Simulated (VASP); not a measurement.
# A VASP study of InP (PBE + D3(BJ)): structure first, properties next

What structure and properties does PBE + D3(BJ) give InP, and how near are they to the measured ones? The steps: full relaxation (PBE + D3(BJ)), second relaxation, density, ELF and potential (PBE + D3(BJ)), band structure (PBE + D3(BJ)), density of states (PBE + D3(BJ)), zone-centre phonons (PBE + D3(BJ)), elastic constants (PBE + D3(BJ)), optical spectrum (PBE + D3(BJ)), core levels (PBE + D3(BJ)), band structure (PBE + D3(BJ) + SOC), band structure (HSE06) and band structure (TB-mBJ). The start is a cell from a database of measured crystal structures.

Method: PBE with D3(BJ); plane waves and PAW (In_d, P), in the first sound run; inputs show where later runs differ, in VASP 6.6.1.

**Measured values to reproduce.**

For InP, zinc blende (bulk InP reference crystal), “Universal growth of ultra-thin III–V semiconductor single crystals” (2020, pmc:7414113) gives, by Raman, 532 nm excitation: Raman mode (TO, bulk) 306 cm⁻¹ [bulk reference spectrum shown in the supplement; assignment to TO implied by order].

Report form: the programs' logs are mostly left out.

## Step 1: Starting point

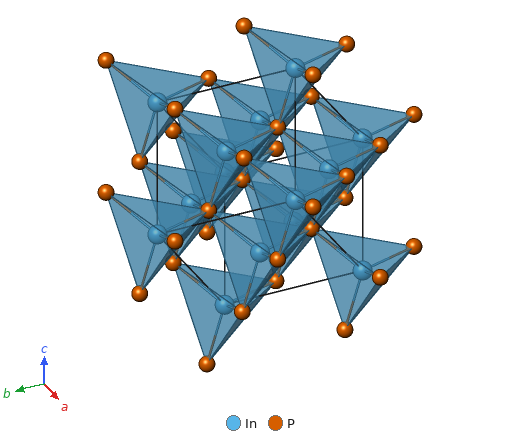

The starting structure, seen from a free direction (indium blue, phosphorus orange). This picture shows the conventional cell, with its axes. Some periodic images of atoms are drawn too.

## Step 2: Full relaxation (PBE + D3(BJ))

Properties are meant for the cell that this level of theory prefers, so cell and atoms are relaxed first (ISIF = 3) until forces and stress are small; EDIFFG sets the threshold. PBE, the usual starting point, adds the gradient of the density. A dispersion term adds the long-range attraction that semilocal functionals lack. D3 with Becke-Johnson damping keeps a finite attraction at short range.

INCAR

```
SYSTEM = InP
PREC = Accurate
ENCUT = 400
EDIFF = 1E-06
NELM = 100
ISMEAR = 0
SIGMA = 0.05
LREAL = .FALSE.
ALGO = Normal
GGA = PE
IVDW = 12
NBANDS = 15
LORBIT = 11
LWAVE = .FALSE.
LCHARG = .FALSE.
KPAR = 2
IBRION = 2
NSW = 60
ISIF = 3
EDIFFG = -0.01
```

POSCAR

```
InP
1.0
    0.0000000000      2.9343500000      2.9343500000
    2.9343500000      0.0000000000      2.9343500000
    2.9343500000      2.9343500000      0.0000000000
In P
1 1
Direct
    0.0000000000      0.0000000000      0.0000000000
    0.2500000000      0.2500000000      0.2500000000
```

KPOINTS

```
Automatic mesh
0
Gamma
7 7 7
0 0 0
```

Potentials, in the order of the species: In_d and P (PBE family, release 64).

The run is started by

```console
> mpirun -np 2 vasp_std
```

Run time: 16 s. Hardware: 2 MPI ranks of AMD EPYC 7R43, shared host; peak memory 0.26 GiB; 31 s of CPU time.

The gap is read on the k-mesh alone, so it is an upper bound where the band edges lie off the mesh. The run keeps the 24 symmetry operations of its start, so it cannot find a distortion of lower symmetry.

Step by step:

```csv
step,energy less that of the first step (eV),largest force (eV/Å),pressure (GPa),volume (Å³)
1,0.0000,0.0000,0.78,50.53
2,-0.0010,0.0000,-0.40,51.44
3,-0.0014,0.0000,-0.01,51.12
```

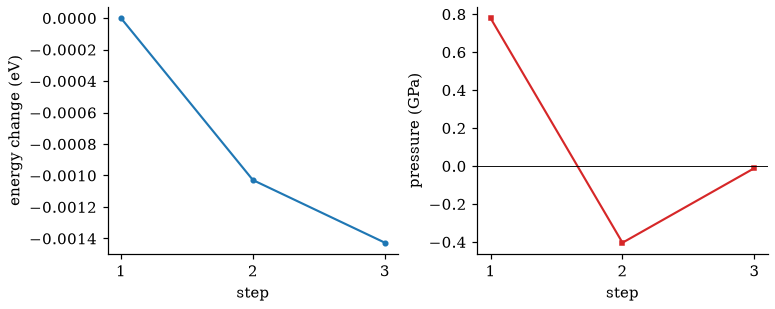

Energy and pressure along the relaxation.

```csv
"conventional cell, symmetrised",before,after,change
a (Å),5.869,5.891,+0.4 %
b (Å),5.869,5.891,+0.4 %
c (Å),5.869,5.891,+0.4 %
volume (Å³/atom),25.27,25.56,+1.2 %
```

Final coordinates:

```
In P
1.0
     0.00000    2.94574    2.94574
     2.94574    0.00000    2.94574
     2.94574    2.94574    0.00000
In P
1 1
Direct
  0.00000 0.00000 0.00000
  0.25000 0.25000 0.25000
```

Numbers from this step:

```
electrons                       : 18
bands                           : 15
irreducible k-points            : 20
symmetry operations             : 24
free energy (TOTEN)             : -9.007 eV
Fermi energy                    : 5.260 eV
pressure                        : -0.01100 GPa
metallic                        : no
valence top at k                : 0, 0, 0
conduction bottom at k          : 0, 0, 0
least direct gap at k           : 0, 0, 0
SCF cycles over all ionic steps : 28
gap on the k-mesh               : 0.6258 eV
least direct gap on the k-mesh  : 0.6258 eV
```

It ends with forces that vanish by symmetry and a pressure of -0.01 GPa. The volume lies +1.2 % from that of the database's start.

## Step 3: Second relaxation

A relaxation keeps the plane waves of the cell it began with, so it is repeated from the new cell, on a basis made for it.

INCAR is that of step 2.

POSCAR

```
InP
1.0
    0.0000000000      2.9457387471      2.9457387471
    2.9457387471      0.0000000000      2.9457387471
    2.9457387471      2.9457387471      0.0000000000
In P
1 1
Direct
    0.0000000000      0.0000000000      0.0000000000
    0.2500000000      0.2500000000      0.2500000000
```

KPOINTS is that of step 2.

The run is started by

```console
> mpirun -np 2 vasp_std
```

Elapsed: 9.6 s, on 2 MPI ranks; peak memory 0.26 GiB; 18 s of CPU time.

Little changed from the start: no atom moved by 0.005 Å and no cell edge by 0.1 %.

This step gave:

| Item | Value |
| --- | --- |
| pressure | 0.001847 GPa |
| SCF cycles over all ionic steps | 13 |
| gap on the k-mesh | 0.6257 eV |
| least direct gap on the k-mesh | 0.6257 eV |

It ends with forces that vanish by symmetry and a pressure of 0.00 GPa. The volume moved by under 0.01 %: the run met its threshold at the first step.

## Step 4: Density, ELF and potential (PBE + D3(BJ))

A single point on the relaxed cell gives a clean self-consistent state, with density, ELF and potential written out.

Edit INCAR of step 3 so:

```diff
@@ -14,7 +14,5 @@
 LWAVE = .FALSE.
-LCHARG = .FALSE.
-KPAR = 2
-IBRION = 2
-NSW = 60
-ISIF = 3
-EDIFFG = -0.01
+LCHARG = .TRUE.
+ISIF = 2
+LELF = .TRUE.
+LVHAR = .TRUE.
```

POSCAR is that of step 3.

KPOINTS is that of step 3.

The run is started by

```console
> mpirun -np 2 vasp_std
```

Elapsed: 8.8 s, on 2 MPI ranks; peak memory 0.22 GiB.

Numbers from this step:

```
SCF cycles                     : 12
bands                          : 16
Fermi energy                   : 5.259 eV
pressure                       : 0.005318 GPa
gap on the k-mesh              : 0.6258 eV
least direct gap on the k-mesh : 0.6258 eV
```

Valence electrons inside each PAW sphere by angular momentum. Sphere charges, by row:

```csv
atom,s (e),p (e),d (e),tot (e)
In1,0.826,0.752,9.898,11.48
P2,1.031,1.489,0,2.52
```

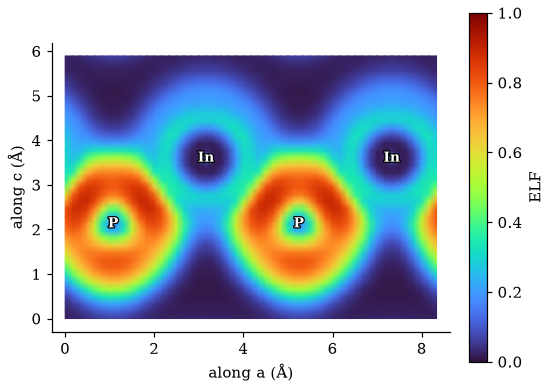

ELF in the ac plane of a cell with a along [110], b along [-110] and c along [001] of the cube at fractional y = 0.000, with atoms of In and P within 0.2 Å of it. It is the smooth field of the valence electrons, not physical close to the nuclei. The map starts off the cell's origin, so that atoms lie inside it.

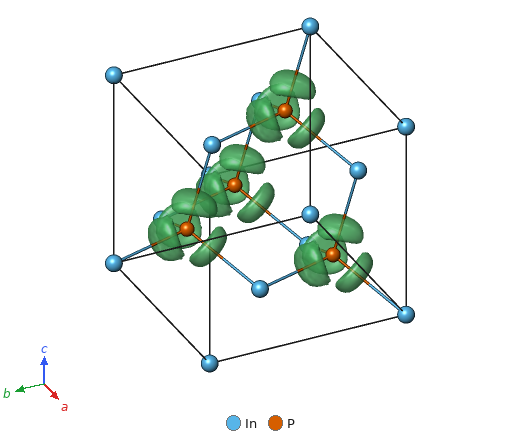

Surface of ELF = 0.81. Bonds to atoms that aren't drawn are left out.

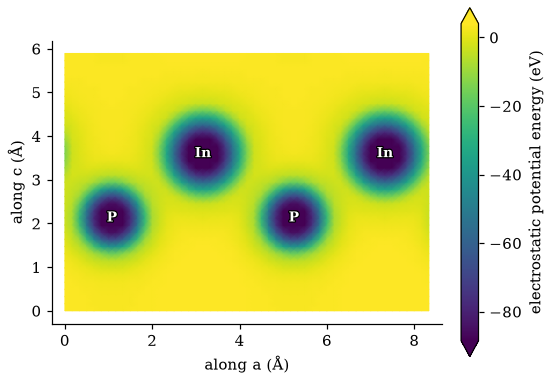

Electrostatic potential energy in the ac plane of a cell with a along [110], b along [-110] and c along [001] of the cube at fractional y = 0.000, with atoms of In and P within 0.2 Å of it. With pseudopotentials it is smooth inside the atoms' cores, unlike the true potential. The map starts off the cell's origin, so that atoms lie inside it.

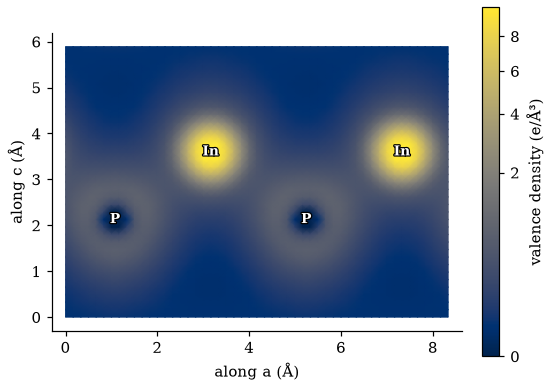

Valence density in the ac plane of a cell with a along [110], b along [-110] and c along [001] of the cube at fractional y = 0.000, with atoms of In and P within 0.2 Å of it. It is the smooth field of the valence electrons, not physical close to the nuclei. The map starts off the cell's origin, so that atoms lie inside it. The colour scale is stretched toward low values.

In this run the pressure is 0.01 GPa, small enough to go on.

## Step 5: Band structure (PBE + D3(BJ))

Levels along the symmetry lines show where the bands peak and cross; KPOINTS_OPT computes them in the converged potential.

INCAR

```
SYSTEM = InP
PREC = Accurate
ENCUT = 400
EDIFF = 1E-06
NELM = 100
ISMEAR = 0
SIGMA = 0.05
LREAL = .FALSE.
ALGO = Normal
GGA = PE
IVDW = 12
NBANDS = 21
LORBIT = 11
LWAVE = .FALSE.
LCHARG = .FALSE.
KPAR = 2
```

POSCAR is that of step 4.

KPOINTS is that of step 4.

KPOINTS_OPT

```
Line mode
16
Line-mode
Reciprocal
  0.00000000   0.00000000   0.00000000 GAMMA
  0.50000000   0.00000000   0.50000000 X

  0.50000000   0.00000000   0.50000000 X
  0.50000000   0.25000000   0.75000000 W

  0.50000000   0.25000000   0.75000000 W
  0.37500000   0.37500000   0.75000000 K

  0.37500000   0.37500000   0.75000000 K
  0.00000000   0.00000000   0.00000000 GAMMA

  0.00000000   0.00000000   0.00000000 GAMMA
  0.50000000   0.50000000   0.50000000 L

  0.50000000   0.50000000   0.50000000 L
  0.62500000   0.25000000   0.62500000 U

  0.62500000   0.25000000   0.62500000 U
  0.50000000   0.25000000   0.75000000 W

  0.50000000   0.25000000   0.75000000 W
  0.50000000   0.50000000   0.50000000 L

  0.50000000   0.50000000   0.50000000 L
  0.37500000   0.37500000   0.75000000 K

  0.62500000   0.25000000   0.62500000 U
  0.50000000   0.00000000   0.50000000 X
```

The run is started by

```console
> mpirun -np 2 vasp_std
```

Elapsed: 48 s, on 2 MPI ranks; peak memory 0.28 GiB; 94 s of CPU time.

Spin-orbit coupling is off here; with elements this heavy it splits and shifts levels by tenths of an eV or more.

Numbers from this step:

```
bands                             : 21
Fermi energy                      : 5.324 eV
pressure                          : 0.01200 GPa
least gap on mesh and path        : 0.6252 eV
least direct gap on mesh and path : 0.6256 eV
```

Electronic bands along the path, in eV, zero at the valence-band top; v1 is the highest filled band, c1 the lowest empty one:

```csv
point,v3,v2,v1,c1,c2,c3,c4
Γ,0.00,0.00,0.00,0.63,4.09,4.09,4.09
X,-5.68,-2.27,-2.27,1.79,2.27,9.12,9.49
W,-5.54,-2.89,-2.84,4.29,4.32,5.53,6.21
K,-5.54,-3.23,-1.89,2.37,4.36,7.47,7.50
Γ,0.00,0.00,0.00,0.63,4.09,4.09,4.09
L,-5.65,-0.95,-0.95,1.46,4.81,4.81,7.07
U,-5.54,-3.23,-1.89,2.37,4.36,7.47,7.50
W,-5.54,-2.89,-2.84,4.29,4.32,5.53,6.21
L,-5.65,-0.95,-0.95,1.46,4.81,4.81,7.07
K,-5.54,-3.23,-1.89,2.37,4.36,7.47,7.50
jump to U,-5.54,-3.23,-1.89,2.37,4.36,7.47,7.50
X,-5.68,-2.27,-2.27,1.79,2.27,9.12,9.49
```

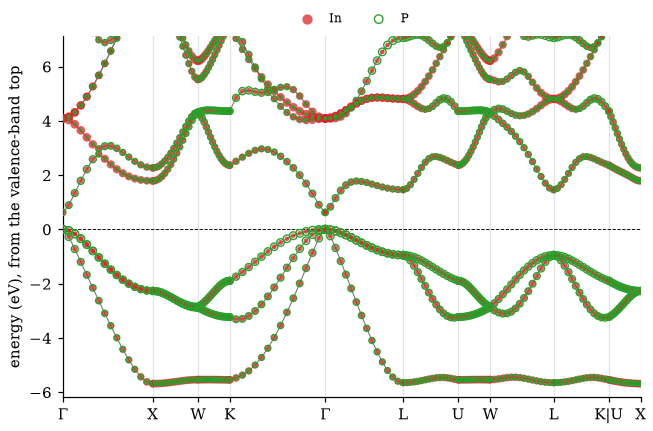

Electronic bands along the path; dots are coloured as in the legend, and their area grows with the weight.

The path finds the gap of the mesh within 0.02 eV, so the mesh comes close to both band edges.

## Step 6: Density of states (PBE + D3(BJ))

A density of states needs more k-points than a total energy; ISMEAR = -5 takes tetrahedra, and LORBIT projects the states on the PAW spheres. The mesh is finer than in the run before.

Edit INCAR of step 5 so:

```diff
@@ -5,3 +5,3 @@
 NELM = 100
-ISMEAR = 0
+ISMEAR = -5
 SIGMA = 0.05
@@ -16 +16,2 @@
 KPAR = 2
+NEDOS = 2001
```

POSCAR is that of step 5.

KPOINTS

```
Automatic mesh
0
Gamma
10 10 10
0 0 0
```

The run is started by

```console
> mpirun -np 2 vasp_std
```

The job ended after 19 s (2 MPI ranks; peak memory 0.28 GiB; 36 s of CPU time).

Numbers from this step:

```
irreducible k-points           : 47
free energy (TOTEN)            : -9.012 eV
Fermi energy                   : 5.039 eV
pressure                       : 0.02290 GPa
gap on the k-mesh              : 0.6267 eV
least direct gap on the k-mesh : 0.6267 eV
```

The density of states has structure finer than the step of the table below, so its rows give means over 2 eV, whole bins alone (the curve runs from -12.0 to 8.54 eV). Peaks (eV: height): total -5.4: 3.72, 2.7: 2.39, 4.5: 2.64, 5.6: 2.14; P p -5.4: 0.525, -3.0: 0.415, -1.1: 0.554, 4.5: 0.308; In p -3.0: 0.273, -2.2: 0.324, 4.5: 0.383, 5.6: 0.395; In s -5.4: 1.35, 2.7: 0.362; P s -9.2: 0.908, 2.7: 0.132.

States under -12.0 eV and over 8.5 eV are left out. Table of density of states by energy, zero at the valence-band top; means over each step; values in states/eV/cell:

```csv
energy (eV),total,P p,In p,In s,P s
-10,0.962,0.00352,0.0357,0.0742,0.413
-8,6.3e-4,0,3.4e-5,4.3e-6,3.1e-4
-6,0.566,0.0803,0.0172,0.200,0.0172
-4,0.475,0.0821,0.0367,0.0947,0.0305
-2,1.65,0.461,0.248,0.0323,0.0146
0,0.306,0.108,0.0362,0.00193,0.00103
2,0.834,0.0908,0.0687,0.130,0.0597
4,1.30,0.159,0.178,0.0903,0.0293
6,1.36,0.160,0.245,0.0166,0.0194
```

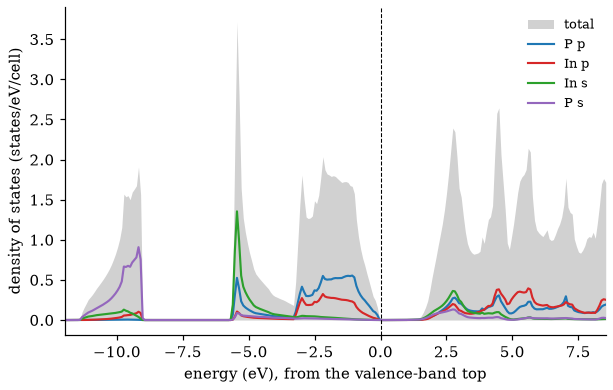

Density of states against energy.

The gap on this mesh is 0.63 eV. In the top eV of the valence band the largest shares in the PAW spheres are P p 35 % and In p 12 %; in the lowest eV of the conduction band, In s 23 %, P s 20 % and P p 12 %. The rest lies in smaller channels or between the spheres.

## Step 7: Zone-centre phonons (PBE + D3(BJ))

Zone-centre modes test whether the atoms sit at a minimum within this cell. IBRION = 6 takes the force constants from differences of forces between displaced cells, so the forces must be tight.

INCAR

```
SYSTEM = InP
PREC = Accurate
ENCUT = 400
EDIFF = 1E-08
NELM = 100
ISMEAR = 0
SIGMA = 0.05
LREAL = .FALSE.
ALGO = Normal
GGA = PE
IVDW = 12
NBANDS = 15
LORBIT = 11
LWAVE = .FALSE.
LCHARG = .FALSE.
KPAR = 2
IBRION = 6
NFREE = 2
POTIM = 0.015
ISIF = 2
NSW = 1
```

POSCAR is that of step 6.

KPOINTS

```
Automatic mesh
0
Gamma
7 7 7
0 0 0
```

The run is started by

```console
> mpirun -np 2 vasp_std
```

The job ended after 61 s (2 MPI ranks; peak memory 0.34 GiB; 2 min of CPU time).

The last energy, forces, stress and levels in OUTCAR belong to the last displaced cell, not to the cell of POSCAR.

Numbers from this step:

| Item | Value |
| --- | --- |
| bands | 15 |
| irreducible k-points | 20 |
| pressure of the cell | 0.01069 GPa |
| largest force of the cell | 0 eV/Å |

Transverse limit, no LO-TO splitting. The modes at Γ (shares of kinetic energy by element, %):

```csv
mode,frequency (cm⁻¹),symmetry,In %,P %
1,-0.2,acoustic,79,21
2,-0.2,acoustic,79,21
3,-0.2,acoustic,79,21
4,296.1,T2,21,79
5,296.1,T2,21,79
6,296.1,T2,21,79
```

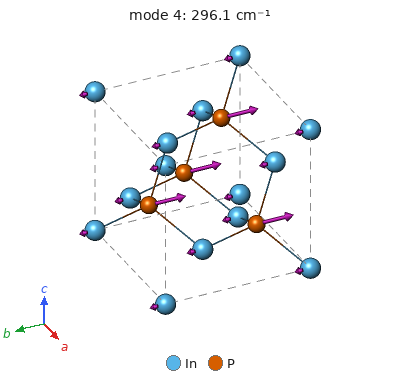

Displacement patterns of mode 4 at Γ; arrows are exaggerated. Bonds to atoms that aren't drawn are left out. Some periodic images of atoms are drawn too.

The three acoustic modes lie within 0.2 cm⁻¹ of zero, and all others are real. By the characters of their eigenvectors the optical modes sort into (cm⁻¹) Raman active: T2 296; infrared active: T2 296.

## Step 8: Elastic constants (PBE + D3(BJ))

IBRION = 6 with ISIF = 3 strains the cell both ways at fixed fractional positions, and adds the ions' share afterwards from the force constants. Stress converges slowly with the basis, so the cutoff is raised.

Edit INCAR of step 7 so:

```diff
@@ -2,4 +2,4 @@
 PREC = Accurate
-ENCUT = 400
-EDIFF = 1E-08
+ENCUT = 500
+EDIFF = 1E-07
 NELM = 100
@@ -19,3 +19,3 @@
 POTIM = 0.015
-ISIF = 2
+ISIF = 3
 NSW = 1
```

POSCAR is that of step 7.

KPOINTS is that of step 7.

The run is started by

```console
> mpirun -np 2 vasp_std
```

Elapsed: 5.4 min, on 2 MPI ranks; peak memory 0.49 GiB; 11 min of CPU time.

Numbers from this step:

```
pressure of the cell  : 0.02171 GPa
mechanically stable   : yes
bulk modulus (Voigt)  : 65.27 GPa
shear modulus (Voigt) : 33.38 GPa
bulk modulus (Hill)   : 65.27 GPa
shear modulus (Hill)  : 31.31 GPa
Young's modulus       : 80.98 GPa
Poisson's ratio       : 0.2932
```

Elastic constants with relaxed ions, Voigt order xx yy zz yz xz xy (GPa):

```
91.92 51.94 51.94  0.00  0.00  0.00
51.94 91.92 51.94  0.00  0.00  0.00
51.94 51.94 91.92  0.00  0.00  0.00
 0.00  0.00  0.00 42.30  0.00  0.00
 0.00  0.00  0.00  0.00 42.30  0.00
 0.00  0.00  0.00  0.00  0.00 42.30
```

Elastic constants with clamped ions, Voigt order xx yy zz yz xz xy (GPa):

```
91.92 51.94 51.94  0.00  0.00  0.00
51.94 91.92 51.94  0.00  0.00  0.00
51.94 51.94 91.92  0.00  0.00  0.00
 0.00  0.00  0.00 68.64  0.00  0.00
 0.00  0.00  0.00  0.00 68.64  0.00
 0.00  0.00  0.00  0.00  0.00 68.64
```

B/G is 2.08, which by Pugh's rule of thumb (1.75) points to a ductile solid. The Zener ratio 2C44/(C11 - C12) is 2.12, where 1 means isotropic. With the density of 4.74 g/cm³ the Hill moduli give sound speeds of 4.75 km/s (longitudinal) and 2.57 km/s (transverse), and from their mean a Debye temperature of 290 K.

## Step 9: Optical spectrum (PBE + D3(BJ))

LOPTICS sums transitions from filled to empty bands. The mesh is finer than in the run before. NBANDS is raised for it.

INCAR

```
SYSTEM = InP
PREC = Accurate
ENCUT = 400
EDIFF = 1E-06
NELM = 100
ISMEAR = 0
SIGMA = 0.05
LREAL = .FALSE.
ALGO = Normal
GGA = PE
IVDW = 12
NBANDS = 25
LORBIT = 11
LWAVE = .FALSE.
LCHARG = .FALSE.
KPAR = 2
LOPTICS = .TRUE.
NEDOS = 1500
CSHIFT = 0.1
```

POSCAR is that of step 8.

KPOINTS

```
Automatic mesh
0
Gamma
10 10 10
0 0 0
```

The run is started by

```console
> mpirun -np 2 vasp_std
```

Run time: 25 s. Hardware: 2 MPI ranks; peak memory 0.35 GiB.

With so small a gap the low-energy part of the spectrum hangs on the few k-points near the gap and is not converged. These are independent-particle spectra without excitons or local fields, and fine structure depends on the mesh and on CSHIFT.

This step gave:

- bands: 25
- irreducible k-points: 47
- Fermi energy: 5.220 eV
- pressure: 0.01693 GPa

The imaginary dielectric function, xx has structure finer than the step of the table below, so its rows give means over 2 eV, whole bins alone (the curve runs from 0 to 25.0 eV). Peaks (eV: height): 0.6: 7.54, 1.6: 6.08, 2.4: 11.1, 3.2: 11.7, 4.2: 27.1, 4.9: 18.2, 5.6: 10.8.

Imaginary dielectric function, xx against photon energy; means over each step:

```csv
photon energy (eV),"imaginary dielectric function, xx"
2,5.69
4,13.9
6,7.60
8,2.51
10,1.14
12,0.537
14,0.279
16,0.254
18,0.298
20,0.285
22,0.185
```

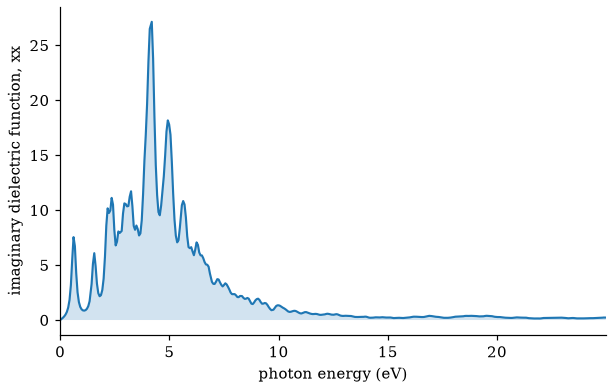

Imaginary dielectric function, xx, plotted against photon energy.

The real dielectric function, xx by photon energy:

```csv
photon energy (eV),"real dielectric function, xx"
0,13.9
2,16.9
4,14.6
6,-4.29
8,-2.81
10,-1.41
12,-0.567
14,-0.156
16,0.345
18,0.517
20,0.384
22,0.585
24,0.651
```

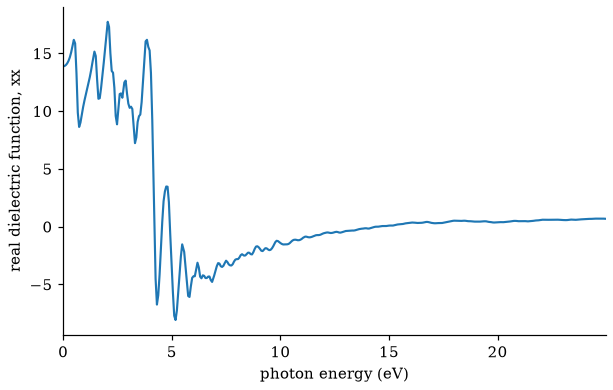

Real dielectric function, xx against photon energy.

The mean of ε2 over directions passes 5 % of its top at 0.43 eV, against a least direct gap of 0.63 eV on this mesh; what lies under the gap is the tail of the broadening by CSHIFT.

## Step 10: Core levels (PBE + D3(BJ))

ICORELEVEL = 1 prints the core eigenvalues in the potential of the ground state.

Edit INCAR of step 9 so:

```diff
@@ -11,3 +11,3 @@
 IVDW = 12
-NBANDS = 25
+NBANDS = 15
 LORBIT = 11
@@ -16,4 +16,2 @@
 KPAR = 2
-LOPTICS = .TRUE.
-NEDOS = 1500
-CSHIFT = 0.1
+ICORELEVEL = 1
```

POSCAR is that of step 9.

KPOINTS

```
Automatic mesh
0
Gamma
7 7 7
0 0 0
```

The run is started by

```console
> mpirun -np 2 vasp_std
```

Wall time 8.2 s (2 MPI ranks); peak memory 0.26 GiB; 15 s of CPU time.

These are scalar-relativistic Kohn-Sham levels of the ground state, with no core hole, so they are not binding energies.

This step gave:

| Quantity | Value |
| --- | --- |
| SCF cycles | 13 |
| bands | 15 |
| irreducible k-points | 20 |
| free energy (TOTEN) | -9.007 eV |
| Fermi energy | 5.260 eV |
| pressure | 0.001847 GPa |
| gap on the k-mesh | 0.6257 eV |
| least direct gap on the k-mesh | 0.6257 eV |

Kohn-Sham core levels. Core levels, by row:

```csv
atom,shell,level below the valence-band top (eV)
In1,1s,27743
In1,2s,4150
In1,2p,3724
In1,3s,783.6
In1,3p,644.2
In1,3d,427.8
In1,4s,115
In1,4p,73.45
P2,1s,2077
P2,2s,167.6
P2,2p,118.1
```

[end of part 1 of 2]

[Lines on the potential files, build, host, timing and source positions are cut from VASP's logs without a mark.]

[Logs are printed without paths, hosts, clocks, repeated set-up lines and the standing remarks that a program may print on its own settings, such as how far it seeks lower states.]

[Hosts, paths, dates, database ids (printed as entryN), source tags and the programs' standing remarks are cut or masked in the printed files.]

[A measured line is paired with the nearest computed mode of its activity, which favours agreement.]

[In band tables of VASP the shares of atoms and orbitals are scaled to a sum of 1 inside the atoms' spheres.]
